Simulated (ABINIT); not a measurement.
**Run report: AgAu, optical-spectrum calculation (part 1 of 2)**

The run: optical-spectrum calculation of AgAu (2 atoms in the cell). Method and program: Kohn-Sham DFT of a periodic cell, LDA, PseudoDojo NC SR LDA v0.4.1 standard, no spin polarisation (ABINIT 10.8.3).

The structure derives from a Materials Project entry.

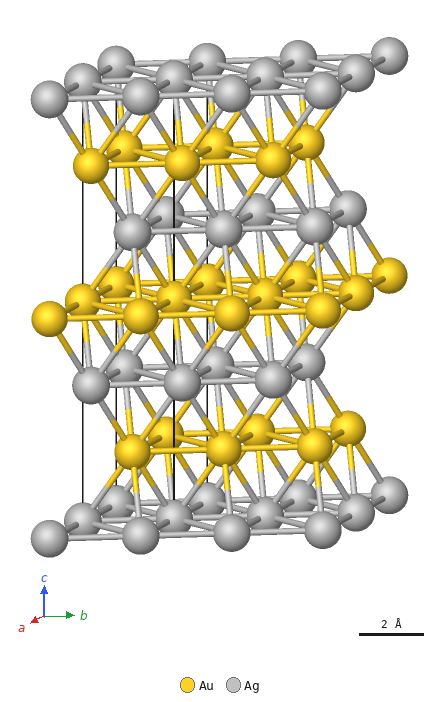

The input geometry (ball-and-stick view of the cell 3 times as large as that of the calculation, set on its symmetry axes, repeated 2 × 3 × 1, seen slightly off an axis). An atom can appear more than once, as a periodic image.

Input file
```
# Datasets
ndtset 3

# Pseudopotentials
pp_dirpath "./"
pseudos "Au.upf, Ag.upf"

# Structure
acell 9.4885545876 9.4885545876 9.4885545876
rprim
     0.2902909865     0.1675995792     0.9421472943
    -0.2902909865     0.1675995792     0.9421472943
     0.0000000000    -0.3351991584     0.9421472943
ntypat 2
znucl 79 47
natom 2
typat 1 2
xred
            1/2            1/2            1/2
            0.0            0.0            0.0

# Plane-wave basis
ecut 40.0

# k points
ngkpt 16 16 16
nshiftk 1
shiftk 0.0 0.0 0.0
istwfk *1

# Exchange and correlation
ixc 7

# Bands and occupations
occopt 3
tsmear 0.2 eV

# SCF cycle
nstep 80

# Output
iomode 3
prteig 0
prtebands 0

# Dataset 1: ground state
nband1 23
tolvrs1 1.0e-12
prtden1 1
prtwf1 0
kptopt1 1

# Dataset 2: empty bands at fixed density
iscf2 -3
getden2 1
nband2 29
nbdbuf2 4
tolwfr2 1.0e-12
nstep2 120
prtden2 0
kptopt2 1

# Dataset 3: wave functions and velocity matrix elements in the full zone
optdriver3 8
wfk_task3 "wfk_optics_fullbz"
getwfk3 2
nband3 25
kptopt3 1
prtevk3 1
inclvkb3 2
```

File optic.abi
```
&FILES
 ddkfile_1 = 'runo_DS3_1_EVK.nc',
 ddkfile_2 = 'runo_DS3_2_EVK.nc',
 ddkfile_3 = 'runo_DS3_3_EVK.nc',
 wfkfile = 'runo_DS3_WFK.nc'
/
&PARAMETERS
 broadening = 0.001837,
 domega = 0.002,
 maxomega = 0.8,
 scissor = 0.000000,
 tolerance = 0.002
/
&COMPUTATIONS
 num_lin_comp = 2,
 lin_comp = 11,33,
 num_nonlin_comp = 0
/
```

Run on 4 threads of Intel Xeon @ 2.50GHz (Skylake/Cascade Lake), 32 GiB of memory available, shared host.

Launched with:
```bash
mpirun --bind-to none -np 4 abinit run.abi > log 2>&1
optic optic.abi > optic.log 2>&1
```

Log
```
.Version 10.8.3 of ABINIT
 DATASET    1 : space group R-3 m (#166); Bravais hR (rhombohedral)
================================================================================
 Values of the parameters that define the memory need for DATASET  1.
     intxc =       0    ionmov =       0      iscf =       7    lmnmax =       7
     lnmax =       7     mgfft =      54  mpssoang =       4    mqgrid =    3001
     natom =       2  nloc_mem =       1    nspden =       1   nspinor =       1
    nsppol =       1      nsym =      12    n1xccc =    2501    ntypat =       2
    occopt =       3   xclevel =       1
       mpw =        2857          nfft =      157464          nkpt =         417
================================================================================
================================================================================

 DATASET    2 : space group R-3 m (#166); Bravais hR (rhombohedral)
================================================================================
 Values of the parameters that define the memory need for DATASET  2.
     intxc =       0    ionmov =       0      iscf =      -3    lmnmax =       7
     lnmax =       7     mgfft =      54  mpssoang =       4    mqgrid =    3001
     natom =       2  nloc_mem =       1    nspden =       1   nspinor =       1
    nsppol =       1      nsym =      12    n1xccc =    2501    ntypat =       2
    occopt =       3   xclevel =       1
       mpw =        2857          nfft =      157464          nkpt =         417
================================================================================
================================================================================

 DATASET    3 : space group R-3 m (#166); Bravais hR (rhombohedral)
================================================================================
 Values of the parameters that define the memory need for DATASET  3.
     intxc =       0    ionmov =       0      iscf =       7    lmnmax =       7
     lnmax =       7     mgfft =      54  mpssoang =       4    mqgrid =    3001
     natom =       2  nloc_mem =       1    nspden =       1   nspinor =       1
    nsppol =       1      nsym =      12    n1xccc =    2501    ntypat =       2
    occopt =       3   xclevel =       1
       mpw =        2857          nfft =      157464          nkpt =         417
================================================================================
================================================================================

--------------------------------------------------------------------------------
------------- Echo of variables that govern the present computation ------------
--------------------------------------------------------------------------------
 -outvars: echo values of preprocessed input variables --------
            acell      9.4885545876E+00  9.4885545876E+00  9.4885545876E+00 Bohr
              amu      1.96966540E+02  1.07868200E+02
             ecut      4.00000000E+01 Hartree
           getden1          0
           getden2          1
           getden3          0
           getwfk1          0
           getwfk2          0
           getwfk3          2
             iscf1          7
             iscf2         -3
             iscf3          7
                       outvar_i_n : Printing only first  50 k-points.
              ixc           7
           jdtset        1    2    3
                       outvar_i_n : Printing only first  50 k-points.
         kptrlatt       16    0    0      0   16    0      0    0   16
          kptrlen      8.81421399E+01
            natom           2
            nband1         23
            nband2         29
            nband3         25
           nbdbuf1          0
           nbdbuf2          4
           nbdbuf3          0
           ndtset           3
            ngfft          54      54      54
             nkpt         417
            nstep1         80
            nstep2        120
            nstep3         80
             nsym          12
           ntypat           2
                       prtocc : prtvol=0, do not print more k-points.
                       prtocc : prtvol=0, do not print more k-points.
                       prtocc : prtvol=0, do not print more k-points.
           occopt           3
        optdriver1          0
        optdriver2          0
        optdriver3          8
           prtden1          1
           prtden2          0
           prtden3          1
        prtebands           0
           prteig           0
           prtevk1          0
           prtevk2          0
           prtevk3          1
            prtwf1          0
            prtwf2          1
            prtwf3          1
            rprim      2.9029098650E-01  1.6759957920E-01  9.4214729430E-01
                      -2.9029098650E-01  1.6759957920E-01  9.4214729430E-01
                       0.0000000000E+00 -3.3519915840E-01  9.4214729430E-01
          spgroup         166
           tolvrs1     1.00000000E-12
           tolvrs2     0.00000000E+00
           tolvrs3     0.00000000E+00
           tolwfr1     0.00000000E+00
           tolwfr2     1.00000000E-12
           tolwfr3     0.00000000E+00
           tsmear      7.34986444E-03 Hartree
            typat      1  2
         wfk_task1          0
         wfk_task2          0
         wfk_task3          7
                       outvars : Printing only first  50 k-points.
           xangst      0.0000000000E+00  0.0000000000E+00  7.0959616123E+00
                       0.0000000000E+00  0.0000000000E+00  0.0000000000E+00
            xcart      0.0000000000E+00  0.0000000000E+00  1.3409424047E+01
                       0.0000000000E+00  0.0000000000E+00  0.0000000000E+00
             xred      5.0000000000E-01  5.0000000000E-01  5.0000000000E-01
                       0.0000000000E+00  0.0000000000E+00  0.0000000000E+00
            znucl       79.00000   47.00000

================================================================================

 chkinp: Checking input parameters for consistency, jdtset=   1.

 chkinp: Checking input parameters for consistency, jdtset=   2.

 chkinp: Checking input parameters for consistency, jdtset=   3.

================================================================================
== DATASET  1 ==================================================================

--- !DatasetInfo
iteration_state: {dtset: 1, }
dimensions: {natom: 2, nkpt: 417, mband: 23, nsppol: 1, nspinor: 1, nspden: 1, mpw: 2857, }
cutoff_energies: {ecut:  40.0, pawecutdg:  -1.0, }
electrons: {nelect:   3.80000000E+01, charge:   0.00000000E+00, occopt:   3.00000000E+00, tsmear:   7.34986444E-03, }
meta: {optdriver: 0, ionmov: 0, optcell: 0, iscf: 7, paral_kgb: 0, }
...

 Exchange-correlation functional for the present dataset will be:
  LDA: Perdew-Wang 92 LSD fit to Ceperley-Alder data - ixc=7
  J.P.Perdew and Y.Wang, PRB 45, 13244 (1992)

 Real(R)+Recip(G) space primitive vectors, cartesian coordinates (Bohr,Bohr^-1):
 R(1)=  2.7544419  1.5902778  8.9396160  G(1)=  0.1815250  0.1048035  0.0372872
 R(2)= -2.7544419  1.5902778  8.9396160  G(2)= -0.1815250  0.1048035  0.0372872
 R(3)=  0.0000000 -3.1805555  8.9396160  G(3)=  0.0000000 -0.2096070  0.0372872
 Unit cell volume ucvol=  2.3495068E+02 bohr^3
 Angles (23,13,12)=  3.37507555E+01  3.37507555E+01  3.37507555E+01 degrees

 getcut: wavevector=  0.0000  0.0000  0.0000  ngfft=  54  54  54
         ecut(hartree)=     40.000   => boxcut(ratio)=   2.00017

--- Pseudopotential description ------------------------------------------------
- pspini: atom type   1  psp file is ./Au.upf
  79.00000  19.00000  180309                  znucl, zion, pspdat
12 -1012 3 -1 1324                            pspcod,pspxc,lmax,lloc,mmax
     nproj     2     2     2     1

- pspini: atom type   2  psp file is ./Ag.upf
  47.00000  19.00000  180309                  znucl, zion, pspdat
12 -1012 2 -1 1484                            pspcod,pspxc,lmax,lloc,mmax
     nproj     2     2     2     0

   2.28019982E+03                                ecore*ucvol(ha*bohr**3)
--------------------------------------------------------------------------------

================================================================================

--- !BeginCycle
iteration_state: {dtset: 1, }
solver: {iscf: 7, nstep: 80, nline: 4, wfoptalg: 0, }
tolerances: {tolvrs: 1.00E-12, }
...

     iter   Etot(hartree)      deltaE(h)  residm     vres2
 ETOT  1  -302.33052796841    -3.023E+02 2.996E-01 3.872E+02
 ETOT  2  -302.50834585094    -1.778E-01 4.060E-02 3.331E+02
 ETOT  3  -302.54293228817    -3.459E-02 5.380E-02 1.861E+00
 ETOT  4  -302.54305321669    -1.209E-04 9.023E-03 1.418E+00
 ETOT  5  -302.54311077112    -5.755E-05 4.022E-03 3.238E-02
 ETOT  6  -302.54311193228    -1.161E-06 1.389E-03 2.289E-05
 ETOT  7  -302.54311193306    -7.808E-10 1.705E-03 5.360E-06
 ETOT  8  -302.54311193328    -2.196E-10 1.347E-03 2.131E-08
 ETOT  9  -302.54311193328     3.411E-13 2.892E-03 6.977E-11
 ETOT 10  -302.54311193328     6.480E-12 8.482E-04 7.115E-13

 At SCF step   10       vres2   =  7.12E-13 < tolvrs=  1.00E-12 =>converged.

 Cartesian components of stress tensor (hartree/bohr^3)
  sigma(1 1)=  3.27273925E-04  sigma(3 2)=  0.00000000E+00
  sigma(2 2)=  3.27273925E-04  sigma(3 1)=  0.00000000E+00
  sigma(3 3)=  3.13391873E-04  sigma(2 1)=  0.00000000E+00
```
